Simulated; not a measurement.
Run report: MnI$_{2}$, geometry relaxation (part 1 of 2)

The run: geometry relaxation of MnI$_{2}$ (3 atoms in the cell). Method and program: DFT PBE+U, scalar-relativistic, plane waves, PAW, Ueff = 3.9 eV on Mn d, spin-polarised.

The structure derives from an entry of the Crystallography Open Database. Figures and captions count atoms from 1; the log counts them from 0 in places.

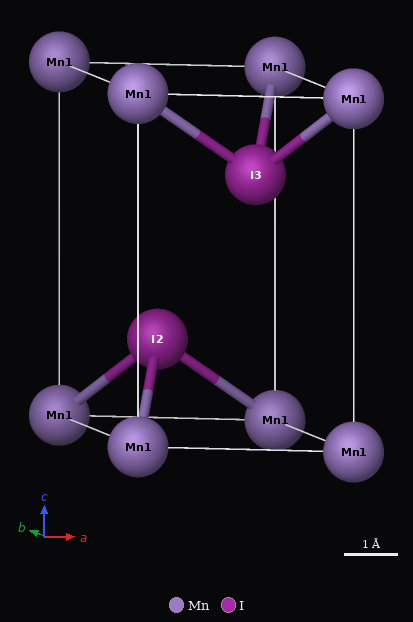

The starting structure (ball-and-stick view of the cell of the calculation, seen slightly off an axis; atoms are numbered from 1 in the order of the input). An atom can appear more than once, as a periodic image. Near neighbours in the periodic cell (some may lie outside the picture): Mn has 6 I at 2.95 Å; I has 3 Mn at 2.95 Å.

## The input
```yaml
crystal:
  lattice:
    - [4.1600013218, 1.0e-10, 0.0]
    - [-2.0800006609, 3.6026668244, 0.0]
    - [0.0, 0.0, 6.8199991001]
  atoms:
    - { symbol: Mn, position: [0.0, 0.0, 0.0], spin: 5.12 }
    - { symbol: I, position: [0.3333333333, 0.6666666667, 0.25] }
    - { symbol: I, position: [0.6666666667, 0.3333333333, 0.75] }
basis:
  ecutwfc: 420
  ecutrho_ratio: 4
kpoints:
  mp_grid: { grid: [6, 6, 4] }
hamiltonian:
  xc: pbe
  hubbard: { sites: [{ species: Mn, l: d, u_eff: 3.9 }] }
scf:
  occupations: { method: gaussian, width: 0.05 }
  lower_state_search: "off"
output:
  forces: true
  stress: true
  eigenvalues: true
  populations: true
magnetization:
  spin_polarized: true
relax:
  f_tol: 0.02
  max_steps: 40
  cell: { stress_tol: 0.2, fix: [volume] }
checkpoint:
  read: start.run
  write: ck
  compress: false
  write_wavefunctions: false
  write_every: 100000
```

Command:
```bash
dft run input.yaml --threads 4 --pin off --max-ram 9216MiB --backend cpu --events-out ev --progress --plain --runs-dir out
```

## Output
```
Warning: checkpoint.read: spin seed differs: saved 4b20eab339ee…, current 696ce6ac5109…; the loaded state replaces the seed-built initial guess (but the starting_ns of a DFT+U solve that opens without the state's occupation matrices), so the run may converge into the producing seed's basin, or, where the symmetry group that follows from this deck's starting moments and starting_ns does not hold the saved magnetisation, lose that magnetisation at its first build. Where atoms have moved since the state was saved, this difference can also decide whether moments are moved with them. A self-consistent run of this deck without the state starts from its starting moments and, under a DFT+U term, its starting_ns
Mn: projections on atomic orbitals take those of the free atom [Ne] 3s2 3p6 3d5 4s2, of charge +0.00 (hamiltonian.pseudopotentials.projection_atoms); the dataset's partial waves leave at most 9.0e-7 of an orbital's norm unspanned inside its sphere
I: projections on atomic orbitals take those of the free atom [Kr] 4d10 5s2 5p5, of charge +0.00 (hamiltonian.pseudopotentials.projection_atoms); the dataset's partial waves leave at most 9.4e-6 of an orbital's norm unspanned inside its sphere
Engine: dft, aarch64-unknown-linux-gnu
Pseudopotentials: kind: paw
Pseudopotential: Mn, paw, valence charge 15, recommended cutoff 420 eV (normal), Mn.paw
Pseudopotential: I, paw, valence charge 17, recommended cutoff 420 eV (normal), I.paw
Functional definition: PBE
  parameter kappa = 0.804
  parameter beta = 0.06672455060314922
  exchange = pbe_x(kappa = kappa, mu = beta*pi^2/3)
  correlation = pbe_c(beta = beta)
Crystal: 3 atoms, lattice volume = 102.212 Å³
Basis set: ecut = 420 eV, 1973 PW (Γ), exchange–correlation on 60×60×96 points (8 copies of the dense FFT grid, shifted against one another)
Bands: 33, of which v1, the nominal top of the filled ones, is band 25 counted from 1 (24 counted from 0)
Symmetry: 12 space group operations
Space group: P-3m1 (ITA 164), of the structure as read, at distance tolerance 4.7e-5 Å
Magnetic group: BNS 164.85 (UNI 1315), of the structure as read, at distance tolerance 4.7e-5 Å
k-points: 24 of 144
Non-local potential: Mn, projectors of the file, l = 0: 3, l = 1: 2, l = 2: 3, l = 3: 1
Non-local potential: I, projectors of the file, l = 0: 2, l = 1: 2, l = 2: 2, l = 3: 2
PAW form: soft (Blöchl's): semilocal exchange-correlation on the pseudo side does not see the compensation charge
PAW one-centre angular grid: Mn, 590 points (default); XC on 64 Gauss nodes
PAW one-centre angular grid: I, 590 points (default); XC on 64 Gauss nodes
Initial density: read from a saved state, or passed on in memory by an earlier SCF of this step, an earlier step, the calling program or the single point that the run made first
Starting moments: Σ|m| = 5.12 μB on 1 of 3 sites; this step starts from the density that it was given
Initial wavefunctions: pseudopotential atomic-orbital guess
Functional: x = pbe(κ = 0.804, μ = 0.2195149727645171), c = pbe(β = 0.06672455060314922)
iter 1 solved again at ethr=6.50e-7 eV; its pass at ethr=3.10e-3 eV (dr2=3.18e-4 eV) is discarded
SCF iter   1: F=—  HF=-18925.320567 eV  |F-HF|=—  |Δ(HF+E_count)|=         —  Δρ=4.09e-6 (↑4.09e-6 ↓3.14e-6)  dr2=5.36e-8  dr2_m=1.11e-9  M=5.000 μB ∫|m|=5.003 μB  β_m=0.30  ethr=6.50e-7  ⟨swp⟩=3.5  Hψ=11496  notcnv=0
eigensolver tolerance schedule: the retry pair's looser diagonalisation over-reported the residual by 5942.98 of it (diagonalisation noise at an unbounded share of the residual, at the tolerance the schedule requests for it); recorded, not acted on — ethr = c·dr2/N_el stays at c = 1.0e-1
preconditioner: auto → Resta (q_TF=auto, 2.414 Å⁻¹)  ε∞=3.8  [insulator: Δε(μ)=2.692 eV  Ē_g=10.093 eV  σ=0.050 eV  W_gap=1.00  n_scr=22 (ndim 8)  ℏωp=16.8 eV  f_vac=0.097  D(μ)=0.00/eV (n_scr^D=0)  ε∞_Penn≈3.8]
spin=Collinear: Resta preconditioning applied to the charge; magnetization (m = ρ↑ − ρ↓) channel mixes plain (no charge-response kernel on spin).
SCF iter   2: F=—  HF=-18925.320566 eV  |F-HF|=—  |Δ(HF+E_count)|=   4.11e-7  Δρ=2.53e-6 (↑2.53e-6 ↓2.49e-6)  dr2=3.19e-8  dr2_m=1.59e-10  M=5.000 μB ∫|m|=5.003 μB  β_m=0.65  ethr=1.09e-10  ⟨swp⟩=8.2  Hψ=7603  notcnv=0
SCF iter   3: F=-18925.320566 eV  HF=-18925.320566 eV  |F-HF|=5.30e-9  |Δ(HF+E_count)|=   5.17e-8  Δρ=1.52e-6 (↑1.52e-6 ↓1.02e-6)  dr2=6.19e-9  dr2_m=1.84e-10  M=5.000 μB ∫|m|=5.003 μB  ethr=6.51e-11  ⟨swp⟩=2.1  Hψ=4353  notcnv=0
SCF 1 converged in 3 iterations: F = -18925.320566 eV  dr2 = 6.19e-9
  greatest PAW one-centre occupation: 1.003 electrons in one spin orbital (limit 2), on the Mn atom at site 0 (counted from 0), in its partial waves of l = 1
relax step   1: F+E_penalty+E_count = -18925.32056617 eV  Δ(F+E_penalty+E_count) = +0.000e0 eV  max|allowed force component| = 1.743e-1 eV/Å  Δτ_max = 0.0000 Å  P = +0.869 GPa  Ω = 102.212 Å³  fix = [volume]  reactions: volume +0.869 GPa  (3 SCF iters, dr2 threshold 1.00e-7 eV, accepted)
Initial density: handed on by an earlier stage of this run
Initial wavefunctions: those handed on with the density
iter 1 solved again at ethr=2.08e-5 eV; its pass at ethr=3.10e-3 eV (dr2=1.02e-2 eV) is discarded
SCF iter   1: F=—  HF=-18925.324966 eV  |F-HF|=—  |Δ(HF+E_count)|=         —  Δρ=1.81e-3 (↑1.68e-3 ↓1.81e-3)  dr2=1.00e-2  dr2_m=1.84e-4  M=5.000 μB ∫|m|=5.003 μB  β_m=0.30  ethr=2.08e-5  ⟨swp⟩=2.0  Hψ=7866  notcnv=0
preconditioner: auto → Resta (q_TF=auto, 2.414 Å⁻¹)  ε∞=3.7  [insulator: Δε(μ)=2.672 eV  Ē_g=10.171 eV  σ=0.050 eV  W_gap=1.00  n_scr=22 (ndim 8)  ℏωp=16.8 eV  f_vac=0.116  D(μ)=0.00/eV (n_scr^D=0)  ε∞_Penn≈3.7]
spin=Collinear: Resta preconditioning applied to the charge; magnetization (m = ρ↑ − ρ↓) channel mixes plain (no charge-response kernel on spin).
SCF iter   2: F=—  HF=-18925.322839 eV  |F-HF|=—  |Δ(HF+E_count)|=   2.13e-3  Δρ=1.14e-3 (↑1.03e-3 ↓1.14e-3)  dr2=3.67e-3  dr2_m=1.23e-4  M=5.000 μB ∫|m|=5.003 μB  β_m=0.52  ethr=2.04e-5  ⟨swp⟩=1.3  Hψ=1854  notcnv=0
SCF iter   3: F=—  HF=-18925.321885 eV  |F-HF|=—  |Δ(HF+E_count)|=   9.54e-4  Δρ=2.83e-4 (↑2.52e-4 ↓2.83e-4)  dr2=2.10e-4  dr2_m=1.45e-5  M=5.000 μB ∫|m|=5.003 μB  β_m=0.76  ethr=7.49e-6  ⟨swp⟩=2.0  Hψ=2568  notcnv=0
SCF iter   4: F=—  HF=-18925.321911 eV  |F-HF|=—  |Δ(HF+E_count)|=   2.61e-5  Δρ=6.40e-5 (↑6.40e-5 ↓5.16e-5)  dr2=1.78e-5  dr2_m=1.23e-7  M=5.000 μB ∫|m|=5.003 μB  β_m=0.79  ethr=4.28e-7  ⟨swp⟩=2.0  Hψ=2089  notcnv=0
SCF iter   5: F=—  HF=-18925.321912 eV  |F-HF|=—  |Δ(HF+E_count)|=   7.11e-7  Δρ=4.10e-5 (↑4.10e-5 ↓2.09e-5)  dr2=3.79e-6  dr2_m=2.06e-7  M=5.000 μB ∫|m|=5.003 μB  β_m=0.80  ethr=3.63e-8  ⟨swp⟩=2.1  Hψ=2704  notcnv=0
SCF iter   6: F=—  HF=-18925.321913 eV  |F-HF|=—  |Δ(HF+E_count)|=   5.93e-7  Δρ=1.53e-5 (↑1.53e-5 ↓1.09e-5)  dr2=5.17e-7  dr2_m=1.07e-8  M=5.000 μB ∫|m|=5.003 μB  β_m=0.77  ethr=7.73e-9  ⟨swp⟩=2.0  Hψ=2729  notcnv=0
SCF iter   7: F=-18925.321913 eV  HF=-18925.321913 eV  |F-HF|=7.09e-8  |Δ(HF+E_count)|=   2.15e-7  Δρ=4.12e-6 (↑4.10e-6 ↓4.12e-6)  dr2=6.09e-8  dr2_m=1.83e-10  M=5.000 μB ∫|m|=5.003 μB  ethr=6.12e-10  ⟨swp⟩=6.2  Hψ=6521  notcnv=0
SCF 2 converged in 7 iterations: F = -18925.321913 eV  dr2 = 6.09e-8
relax step   2: F+E_penalty+E_count = -18925.32191299 eV  Δ(F+E_penalty+E_count) = -1.347e-3 eV  max|allowed force component| = 1.540e-1 eV/Å  Δτ_max = 0.0577 Å  P = +1.778 GPa  Ω = 102.212 Å³  energy of the carried Pulay correction = +1.752e-16 eV  fix = [volume]  reactions: volume +1.778 GPa  (7 SCF iters, dr2 threshold 3.00e-7 eV, accepted)
iter 1 solved again at ethr=4.18e-6 eV; its pass at ethr=3.10e-3 eV (dr2=2.05e-3 eV) is discarded
SCF iter   1: F=—  HF=-18925.326746 eV  |F-HF|=—  |Δ(HF+E_count)|=         —  Δρ=8.72e-4 (↑8.14e-4 ↓8.72e-4)  dr2=2.27e-3  dr2_m=4.04e-5  M=5.000 μB ∫|m|=5.003 μB  β_m=0.30  ethr=4.18e-6  ⟨swp⟩=2.7  Hψ=7730  notcnv=0
preconditioner: auto → Resta (q_TF=auto, 2.414 Å⁻¹)  ε∞=3.8  [insulator: Δε(μ)=2.705 eV  Ē_g=10.134 eV  σ=0.050 eV  W_gap=1.00  n_scr=22 (ndim 8)  ℏωp=16.8 eV  f_vac=0.107  D(μ)=0.00/eV (n_scr^D=0)  ε∞_Penn≈3.8]
spin=Collinear: Resta preconditioning applied to the charge; magnetization (m = ρ↑ − ρ↓) channel mixes plain (no charge-response kernel on spin).
SCF iter   2: F=—  HF=-18925.326264 eV  |F-HF|=—  |Δ(HF+E_count)|=   4.81e-4  Δρ=5.37e-4 (↑4.88e-4 ↓5.37e-4)  dr2=8.02e-4  dr2_m=2.77e-5  M=5.000 μB ∫|m|=5.003 μB  β_m=0.51  ethr=4.18e-6  ⟨swp⟩=2.0  Hψ=2568  notcnv=0
SCF iter   3: F=—  HF=-18925.326060 eV  |F-HF|=—  |Δ(HF+E_count)|=   2.04e-4  Δρ=1.35e-4 (↑1.16e-4 ↓1.35e-4)  dr2=4.81e-5  dr2_m=3.46e-6  M=5.000 μB ∫|m|=5.003 μB  β_m=0.76  ethr=1.64e-6  ⟨swp⟩=2.0  Hψ=2568  notcnv=0
SCF iter   4: F=—  HF=-18925.326064 eV  |F-HF|=—  |Δ(HF+E_count)|=   4.31e-6  Δρ=3.22e-5 (↑3.22e-5 ↓2.50e-5)  dr2=3.23e-6  dr2_m=4.35e-8  M=5.000 μB ∫|m|=5.003 μB  β_m=0.82  ethr=9.83e-8  ⟨swp⟩=2.1  Hψ=2143  notcnv=0
SCF iter   5: F=—  HF=-18925.326065 eV  |F-HF|=—  |Δ(HF+E_count)|=   5.23e-7  Δρ=2.46e-5 (↑2.46e-5 ↓1.05e-5)  dr2=1.04e-6  dr2_m=6.95e-8  M=5.000 μB ∫|m|=5.003 μB  β_m=0.73  ethr=6.59e-9  ⟨swp⟩=2.0  Hψ=2750  notcnv=0
SCF iter   6: F=-18925.326065 eV  HF=-18925.326065 eV  |F-HF|=7.27e-8  |Δ(HF+E_count)|=   8.64e-8  Δρ=4.94e-6 (↑4.52e-6 ↓4.94e-6)  dr2=8.59e-8  dr2_m=3.73e-10  M=5.000 μB ∫|m|=5.003 μB  ethr=6.12e-10  ⟨swp⟩=4.0  Hψ=7649  notcnv=0
SCF 3 converged in 6 iterations: F = -18925.326065 eV  dr2 = 8.59e-8
relax step   3: F+E_penalty+E_count = -18925.32606495 eV  Δ(F+E_penalty+E_count) = -4.152e-3 eV  max|allowed force component| = 2.578e-3 eV/Å  Δτ_max = 0.0266 Å  P = +1.346 GPa  Ω = 102.212 Å³  energy of the carried Pulay correction = +1.971e-16 eV  fix = [volume]  reactions: volume +1.346 GPa  (6 SCF iters, dr2 threshold 3.00e-7 eV, accepted)
Initial wavefunctions: pseudopotential atomic-orbital guess (no wavefunctions were taken with the density)
iter 1 solved again at ethr=6.28e-7 eV; its pass at ethr=3.10e-3 eV (dr2=3.08e-4 eV) is discarded
SCF iter   1: F=—  HF=-18925.326063 eV  |F-HF|=—  |Δ(HF+E_count)|=         —  Δρ=4.90e-6 (↑4.65e-6 ↓4.90e-6)  dr2=8.66e-8  dr2_m=3.30e-10  M=5.000 μB ∫|m|=5.003 μB  β_m=0.30  ethr=6.28e-7  ⟨swp⟩=3.5  Hψ=11545  notcnv=0
eigensolver tolerance schedule: the retry pair's looser diagonalisation over-reported the residual by 3551.79 of it (diagonalisation noise at 2.56 of the residual, at the tolerance the schedule requests for it); recorded, not acted on — ethr = c·dr2/N_el stays at c = 1.0e-1
preconditioner: auto → Resta (q_TF=auto, 2.414 Å⁻¹)  ε∞=3.8  [insulator: Δε(μ)=2.694 eV  Ē_g=10.135 eV  σ=0.050 eV  W_gap=1.00  n_scr=22 (ndim 8)  ℏωp=16.8 eV  f_vac=0.108  D(μ)=0.00/eV (n_scr^D=0)  ε∞_Penn≈3.8]
spin=Collinear: Resta preconditioning applied to the charge; magnetization (m = ρ↑ − ρ↓) channel mixes plain (no charge-response kernel on spin).
SCF iter   2: F=—  HF=-18925.326064 eV  |F-HF|=—  |Δ(HF+E_count)|=   7.87e-7  Δρ=3.66e-6 (↑3.38e-6 ↓3.66e-6)  dr2=5.06e-8  dr2_m=4.45e-10  M=5.000 μB ∫|m|=5.003 μB  β_m=0.65  ethr=1.77e-10  ⟨swp⟩=2.8  Hψ=2798  notcnv=0
SCF iter   3: F=—  HF=-18925.326064 eV  |F-HF|=—  |Δ(HF+E_count)|=   5.94e-8  Δρ=1.92e-6 (↑1.92e-6 ↓1.24e-6)  dr2=1.07e-8  dr2_m=2.83e-10  M=5.000 μB ∫|m|=5.003 μB  β_m=0.63  ethr=1.03e-10  ⟨swp⟩=2.0  Hψ=2033  notcnv=0
SCF iter   4: F=—  HF=-18925.326064 eV  |F-HF|=—  |Δ(HF+E_count)|=   8.13e-9  Δρ=5.49e-7 (↑5.49e-7 ↓5.45e-7)  dr2=6.91e-10  dr2_m=7.58e-11  M=5.000 μB ∫|m|=5.003 μB  β_m=0.81  ethr=2.18e-11  ⟨swp⟩=2.0  Hψ=2081  notcnv=0
SCF iter   5: F=-18925.326064 eV  HF=-18925.326064 eV  |F-HF|=1.82e-11  |Δ(HF+E_count)|=  9.71e-10  Δρ=1.11e-7 (↑9.79e-8 ↓1.11e-7)  dr2=4.30e-11  dr2_m=6.64e-13  M=5.000 μB ∫|m|=5.003 μB  ethr=1.00e-12  ⟨swp⟩=6.0  Hψ=5988  notcnv=0
SCF 4 converged in 5 iterations: F = -18925.326064 eV  dr2 = 4.30e-11
relax step   4: F+E_penalty+E_count = -18925.32606427 eV  Δ(F+E_penalty+E_count) = +6.771e-7 eV  max|allowed force component| = 2.532e-3 eV/Å  Δτ_max = 0.0000 Å  P = +1.346 GPa  Ω = 102.212 Å³  fix = [volume]  reactions: volume +1.346 GPa  stress off target by 2.57e-2 GPa on what of the cell is left free  SCF on the basis re-selected at this cell (its energy is not comparable with the rows above)  (5 SCF iters)
```

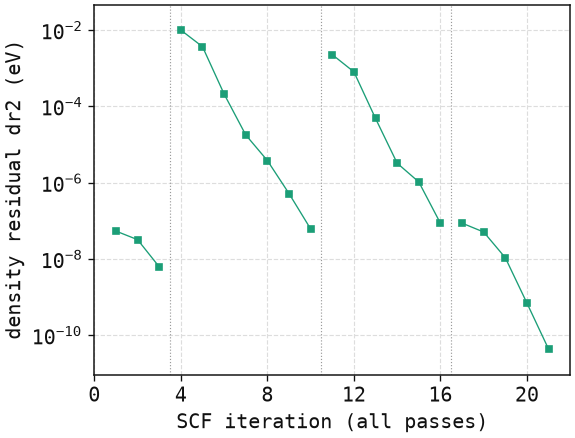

Convergence of the self-consistent field: density residual dr2 against the SCF iteration. The dotted lines part the SCF passes of the relaxation: geometry steps, rejected trials and re-solves on a re-selected basis. The passes take 3, 7, 6 and 5 iterations.

Run time: the PBE+U fixed-volume relaxation behind this (3 atoms in its input) took 11 s (wall time) on 4 threads of Arm Neoverse V1, with a peak memory of 0.56 GiB. The host was shared, so the time is rough. The program was a development build.
